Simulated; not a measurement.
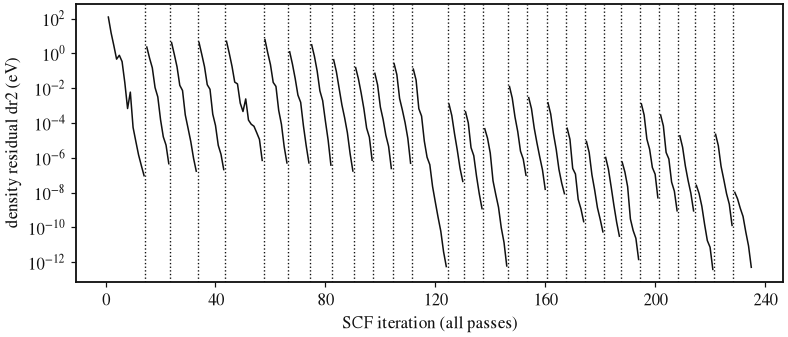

The plot shows the SCF iterations of a calculation: density residual dr2. Each stretch between dotted lines is the SCF of one geometry step of a relaxation. The starting density is a sum of atomic densities corrected by a trained network. Passes 16, 23, 27 and 29 re-solve the same geometry on a plane-wave basis chosen afresh for the new cell.

ZrOF$_{2}$ (8 atoms in the cell, total charge −6), run with an electronic-structure code.

```
crystal:
  lattice:
    - [3.9106704806, 0.0, 0.0]
    - [0.0, 4.2311759952, 0.0]
    - [0.0, 0.0, 8.4493717304]
  atoms:
    - { symbol: Zr, position: [0.0, 0.4691213702, 0.4330892414] }
    - { symbol: Zr, position: [0.0, 0.5308786298, 0.9330892414] }
    - { symbol: O, position: [0.5, 0.4175778377, 0.4598132226] }
    - { symbol: O, position: [0.5, 0.5824221623, 0.9598132226] }
    - { symbol: F, position: [0.0, 0.0414391956, 0.9190988102] }
    - { symbol: F, position: [0.0, 0.9585608044, 0.4190988102] }
    - { symbol: F, position: [0.0, 0.5242620014, 0.6877426425] }
    - { symbol: F, position: [0.0, 0.4757379986, 0.1877426425] }
basis:
  ecutwfc: 420
kpoints:
  mp_grid: { grid: [6, 6, 4] }
hamiltonian:
  xc: pbe
scf:
  occupations: { method: fixed }
  max_iter: 60
output:
  forces: true
  eigenvalues: true
  stress: true
relax:
  adjacent_minimum: "off"
  f_tol: 0.001
  max_steps: 60
  cell: { stress_tol: 0.01 }
total_charge: -6
```

Command:
```bash
dft run input.yaml --threads 1 --pin off --max-ram 2560MiB --backend cpu --events-out ev --progress --plain --runs-dir out
```

**How did this run end?**

Converged, in 235 iterations in all. There are 29 passes, of 6 to 14 iterations. In pass 1 (steps counted along the axis), the residual comes down, with one marked jump up, by a factor of about 9, at step 9. The relaxation met its thresholds.

**Is anything amiss with this input?**

The input holds a fault (a charge that the system can't hold). The SCF closed all the same, which doesn't make the results meaningful for the real system.

Timing: the run behind this (8 atoms in its input) needed 5.7 min of wall time on one thread of AMD EPYC 9R45 (Zen 5), with a peak memory of 0.53 GiB. The host was shared with other jobs. The program was a development build.
